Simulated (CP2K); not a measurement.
**C5H14N2 (bis(dimethylamino)methane): a chain of runs**

We compute a geometry optimisation (PM3), then a short trajectory (PM3) of C5H14N2 (bis(dimethylamino)methane). 

Program for the calculation: CP2K 2026.2.

1 further run of the same task is left out (set aside as unsound or not needed).

**Measured values to compare with.**

CRC Handbook of Chemistry and Physics quotes, for the gas at 298.15 K: heat of formation -4.3 kcal/mol.

The runs below are set against these values where they give the same quantity.

### 1 The system as given

C5H14N2 has 21 atoms, charge 0, and is taken as a singlet. SMILES: `CN(C)CN(C)C`. Geometry: relaxed at GFN2-xTB. This is one conformer, not always the lowest. The run starts from this shape.

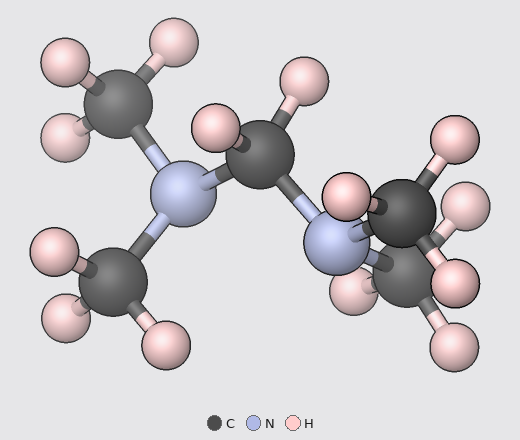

The structure, seen from a chosen angle (carbon dark grey, nitrogen light blue, hydrogen pink).

### 2 A structure relaxation at PM3 (run 1)

molecule.xyz

```xyz
21

C      1.211480    -1.585520    -0.248350
N     -0.018820    -0.971100    -0.704280
C     -0.978760    -1.961560    -1.137800
C     -0.568720    -0.091440     0.305650
N      0.328230     1.020830     0.539450
C      0.450200     1.850960    -0.641670
C     -0.063820     1.795750     1.695410
H      1.877350    -0.799940     0.099100
H      1.675880    -2.112000    -1.080580
H      1.043450    -2.298980     0.573540
H     -1.297100    -2.634000    -0.324420
H     -0.529840    -2.562360    -1.927400
H     -1.859150    -1.461110    -1.539590
H     -0.713530    -0.617280     1.269050
H     -1.559890     0.251950    -0.048250
H     -0.483680     2.385680    -0.875410
H      1.242870     2.580590    -0.483300
H      0.709250     1.212710    -1.482460
H     -1.059470     2.255660     1.584860
H     -0.073430     1.153620     2.575600
H      0.667490     2.587550     1.850870
```

calc.inp

```
&GLOBAL
  PROJECT_NAME calc
  RUN_TYPE GEO_OPT
  PRINT_LEVEL LOW
&END GLOBAL

&FORCE_EVAL
  METHOD Quickstep
  &DFT
    CHARGE 0
    MULTIPLICITY 1
    # Quickstep
    &QS
      METHOD PM3
      EPS_DEFAULT 1.0E-10
      &SE
        &COULOMB
          CUTOFF [angstrom] 50
          RC_RANGE [angstrom] 0
        &END COULOMB
        &EXCHANGE
          CUTOFF [angstrom] 50
          RC_RANGE [angstrom] 0
        &END EXCHANGE
      &END SE
    &END QS
    # cluster boundary conditions
    &POISSON
      PERIODIC NONE
      POISSON_SOLVER ANALYTIC
    &END POISSON
    &SCF
      SCF_GUESS ATOMIC
      EPS_SCF 1.0E-06
      MAX_SCF 100
      ADDED_MOS 2
      &DIAGONALIZATION
        ALGORITHM STANDARD
      &END DIAGONALIZATION
      &MIXING
        METHOD DIRECT_P_MIXING
        ALPHA 0.4
      &END MIXING
    &END SCF
    # extra output
    &PRINT
      &MOMENTS
        PERIODIC F
        REFERENCE COM
        MAX_MOMENT 1
      &END MOMENTS
      &MULLIKEN OFF
      &END MULLIKEN
      &HIRSHFELD OFF
      &END HIRSHFELD
    &END PRINT
  &END DFT
  # structure
  &SUBSYS
    &CELL
      ABC [angstrom] 19.7 21.2 20.5
      PERIODIC NONE
    &END CELL
    &TOPOLOGY
      COORD_FILE_NAME molecule.xyz
      COORD_FILE_FORMAT XYZ
      &CENTER_COORDINATES
      &END CENTER_COORDINATES
    &END TOPOLOGY
  &END SUBSYS
&END FORCE_EVAL

# ionic moves
&MOTION
  &GEO_OPT
    OPTIMIZER BFGS
    MAX_ITER 100
    MAX_FORCE 4.5E-04
    RMS_FORCE 3.0E-04
  &END GEO_OPT
  &PRINT
    &TRAJECTORY
      &EACH
        GEO_OPT 1
      &END EACH
    &END TRAJECTORY
    &FORCES ON
      &EACH
        GEO_OPT 1
      &END EACH
    &END FORCES
    &RESTART OFF
    &END RESTART
    &RESTART_HISTORY OFF
    &END RESTART_HISTORY
  &END PRINT
&END MOTION
```

Command:

```
$ OMP_NUM_THREADS=1 cp2k.psmp -i calc.inp -o calc.out
```

Standard output:

```text
CP2K| version string:                                       CP2K version 2026.2
[...]
 GLOBAL| Method name                                                        CP2K
[...]
 GLOBAL| Run type                                                        GEO_OPT
[...]
                             - Atoms:                                         21
[...]
                             - Spherical basis functions:                     42
[...]
 Number of electrons:                                                         44
[...]
     1 P_Mix/Diag. 0.40E+00    0.0     0.76432429       -28.5954300383 -2.86E+01
[...]
  *** SCF run converged in    16 steps ***
[...]
 ENERGY| Total FORCE_EVAL ( QS ) energy [hartree]            -41.634503045303560
[...]
 OPT| Step number                                                              0
[...]
 OPT| Total energy [hartree]                                      -41.6345030453
[...]
 OPT| Step number                                                             25
[...]
 OPT| Total energy [hartree]                                      -41.6456668040
[...]
 OPT| Step number                                                             26
[...]
 OPT| Total energy [hartree]                                      -41.6456671401
[...]
 ***                    GEOMETRY OPTIMIZATION COMPLETED                      ***
[...]
     7 DIIS/Diag.  0.22E-06    0.0     0.00000056       -41.6456671401 -2.22E-09
  *** SCF run converged in     7 steps ***
  Core-core repulsion energy [eV]:                           4609.23320933918603
  Core Hamiltonian energy [eV]:                             -1692.21869369761362
  Two-electron integral energy [eV]:                        -8100.50150030768691
  Electronic energy [eV]:                                   -5742.46944385145707
  Total energy [eV]:                                        -1133.23623451227104
  Atomic reference energy [eV]:                              1132.88736203433405
  Heat of formation [kcal/mol]:                                -8.04519110211856
[...]
 SE_DIPOLE| Moment [Debye]          1.25315845       0.20144406      -0.67063714
 SE_DIPOLE| Derivative [a.u.]       0.00000000       0.00000000       0.00000000
 ENERGY| Total FORCE_EVAL ( QS ) energy [hartree]            -41.645667140123408
[...]
```

Run time: 1.1 s. Hardware: 1 thread of Arm Neoverse V1, shared host.

Step by step:

```tsv
step	energy from the first frame kept (eV)	largest force (eV/Å)
1	0.0000	0.5025
3	-0.0799	0.1714
5	-0.0935	0.1072
7	-0.0976	0.0282
9	-0.0991	0.0673
11	-0.1000	0.0229
13	-0.1007	0.0444
15	-0.1011	0.0134
17	-0.1014	0.0363
19	-0.1017	0.0096
21	-0.1020	0.0514
23	-0.1026	0.0414
25	-0.1029	0.0064
27	-0.1029	0.0055
```

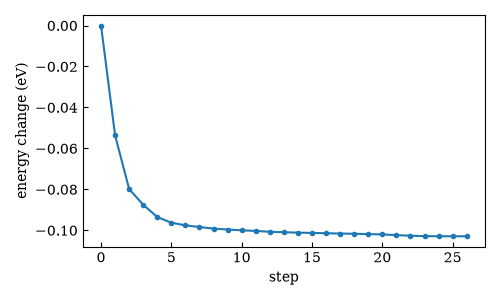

Energy along the run.

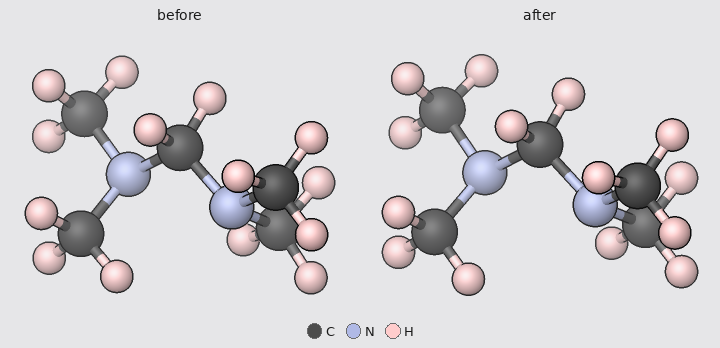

Before and after, at one scale.

After the run. Some bond lengths: C1–N2 1.480 Å, N2–C3 1.481 Å, N2–C4 1.495 Å, C4–N5 1.495 Å, N5–C6 1.480 Å, N5–C7 1.481 Å, C1–H8 1.097 Å, C1–H9 1.098 Å, C1–H10 1.101 Å, C3–H11 1.101 Å, C3–H12 1.098 Å, C3–H13 1.098 Å, C4–H14 1.113 Å, C4–H15 1.113 Å, C6–H16 1.101 Å, C6–H17 1.098 Å. Some angles: C1–N2–C3 112.0°, C1–N2–C4 113.4°, C3–N2–C4 111.4°, N2–C4–N5 110.3°, C4–N5–C6 113.4°, C4–N5–C7 111.3°, C6–N5–C7 112.0°, N2–C1–H8 109.5°, N2–C1–H9 109.1°, N2–C1–H10 113.3°.

### 3 Molecular dynamics at PM3 (NVE dynamics) (run 2)

molecule.xyz

```xyz
21

C     11.085190     8.930371     9.703318
N      9.848725     9.594117     9.233427
C      8.844593     8.618937     8.749081
C      9.258220    10.529631    10.238496
N     10.158898    11.704602    10.444159
C     10.260782    12.582470     9.257069
C      9.789637    12.460147    11.663450
H     11.831650     9.690807     9.965301
H     11.494027     8.315764     8.890763
H     10.925745     8.283185    10.579758
H      8.460793     7.954753     9.538990
H      9.297550     7.995531     7.967325
H      7.994426     9.153831     8.305706
H      9.107267    10.028076    11.220197
H      8.255107    10.845950     9.875450
H      9.303688    13.049931     8.977967
H     10.987404    13.379666     9.461078
H     10.624284    11.999600     8.401369
H      8.781724    12.901165    11.618511
H      9.836654    11.796988    12.537222
H     10.512442    13.272199    11.815330
```

molecule.inp

```
&GLOBAL
  PROJECT_NAME molecule
  RUN_TYPE MD
  PRINT_LEVEL LOW
  SEED 3947
&END GLOBAL

&FORCE_EVAL
  METHOD Quickstep
  &DFT
    # Quickstep
    &QS
      METHOD PM3
      EPS_DEFAULT 1.0E-10
      &SE
        &COULOMB
          CUTOFF [angstrom] 50
          RC_RANGE [angstrom] 0
        &END COULOMB
        &EXCHANGE
          CUTOFF [angstrom] 50
          RC_RANGE [angstrom] 0
        &END EXCHANGE
      &END SE
    &END QS
    &POISSON
      PERIODIC NONE
      POISSON_SOLVER ANALYTIC
    &END POISSON
    &SCF
      SCF_GUESS ATOMIC
      EPS_SCF 1.0E-06
      MAX_SCF 100
      ADDED_MOS 2
      &DIAGONALIZATION
        ALGORITHM STANDARD
      &END DIAGONALIZATION
      &MIXING
        METHOD DIRECT_P_MIXING
        ALPHA 0.4
      &END MIXING
    &END SCF
    &PRINT
      &MOMENTS
        PERIODIC F
        REFERENCE COM
        MAX_MOMENT 1
      &END MOMENTS
      &MULLIKEN OFF
      &END MULLIKEN
      &HIRSHFELD OFF
      &END HIRSHFELD
    &END PRINT
  &END DFT
  # structure
  &SUBSYS
    # vacuum box
    &CELL
      ABC 19.8 21.4 20.6
      PERIODIC NONE
    &END CELL
    &TOPOLOGY
      COORD_FILE_NAME molecule.xyz
      COORD_FILE_FORMAT XYZ
      &CENTER_COORDINATES
      &END CENTER_COORDINATES
    &END TOPOLOGY
  &END SUBSYS
&END FORCE_EVAL

&MOTION
  &MD
    ENSEMBLE NVE
    STEPS 30
    TIMESTEP 1
    TEMPERATURE 100
  &END MD
  &PRINT
    &TRAJECTORY
      &EACH
        MD 1
      &END EACH
    &END TRAJECTORY
    &FORCES ON
      &EACH
        MD 1
      &END EACH
    &END FORCES
    &RESTART OFF
    &END RESTART
    &RESTART_HISTORY OFF
    &END RESTART_HISTORY
  &END PRINT
&END MOTION
```

Command:

```
$ OMP_NUM_THREADS=1 cp2k.psmp -i molecule.inp -o molecule.out
```

Standard output:

```text
CP2K| version string:                                       CP2K version 2026.2
[...]
 GLOBAL| Method name                                                        CP2K
[...]
 GLOBAL| Run type                                                             MD
[...]
                             - Atoms:                                         21
[...]
                             - Spherical basis functions:                     42
[...]
 Number of electrons:                                                         44
[...]
     1 P_Mix/Diag. 0.40E+00    0.0     0.77749596       -28.7967467441 -2.88E+01
[...]
  *** SCF run converged in    17 steps ***
[...]
 ENERGY| Total FORCE_EVAL ( QS ) energy [hartree]            -41.645667140030980
[...]
 MD| Step number                                                               1
[...]
     9 DIIS/Diag.  0.84E-07    0.0     0.00000027       -41.6408253959 -7.94E-12
  *** SCF run converged in     9 steps ***
  Core-core repulsion energy [eV]:                           4609.30042693421274
  Core Hamiltonian energy [eV]:                             -1692.51299919061921
  Two-electron integral energy [eV]:                        -8099.78382338898155
  Electronic energy [eV]:                                   -5742.40491088510953
  Total energy [eV]:                                        -1133.10448395089679
  Atomic reference energy [eV]:                              1132.88736203433405
  Heat of formation [kcal/mol]:                                -5.00695073894874
[...]
 SE_DIPOLE| Moment [Debye]          1.35538249       0.21515909      -0.64441733
 SE_DIPOLE| Derivative [a.u.]      -0.00000151       0.00006275      -0.00000039
 ENERGY| Total FORCE_EVAL ( QS ) energy [hartree]            -41.640825395871531
[...]
 MD| Temperature [K]                              47.942112            53.505931
[...]
```

Run time: 1.2 s. Hardware: 1 thread of Arm Neoverse V1, shared host.

The path in brief:

```tsv
step	potential energy change (eV)	largest force (eV/Å)	temperature (K)
0	0.0000	0.0055	100
2	0.0629	0.9644	76
4	0.0972	0.9399	62
6	0.1228	1.0524	51
8	0.1758	1.2404	31
10	0.1160	0.9241	54
12	0.0922	0.7884	63
14	0.0950	0.9798	63
16	0.0666	0.7867	73
18	0.1222	1.2051	52
20	0.1426	1.2612	43
22	0.1326	1.3536	47
24	0.1662	1.3735	34
26	0.1348	1.2056	46
28	0.1280	0.9991	49
30	0.1318	1.3276	48
```

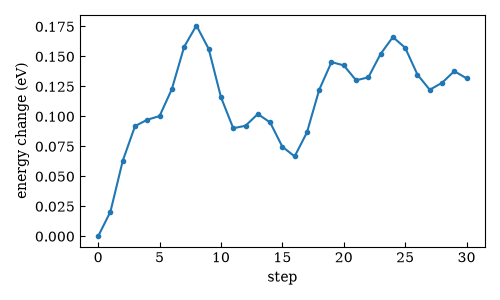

Energy along the run.

### 4 Summary of results

| quantity | value |
| --- | --- |
| run 1, PM3: total energy at the end | -41.64567 Eh |
| run 1, PM3: dipole moment | 1.44 D |
| run 1, PM3: heat of formation | -8.0 kcal/mol |
| run 2, PM3: potential energy of the last frame | -41.64083 Eh |

The optimisation (run 1, PM3) took 26 steps. At PM3: The measured heat of formation at 298 K is -4.3 kcal/mol (CRC Handbook of Chemistry and Physics); the method is off by -3.7 kcal/mol. The run spans only 30 fs, so it is not equilibrated: the temperature averages 49 K over its second half, against 100 K at the start, as kinetic energy flows into the vibrations of a start near a minimum.
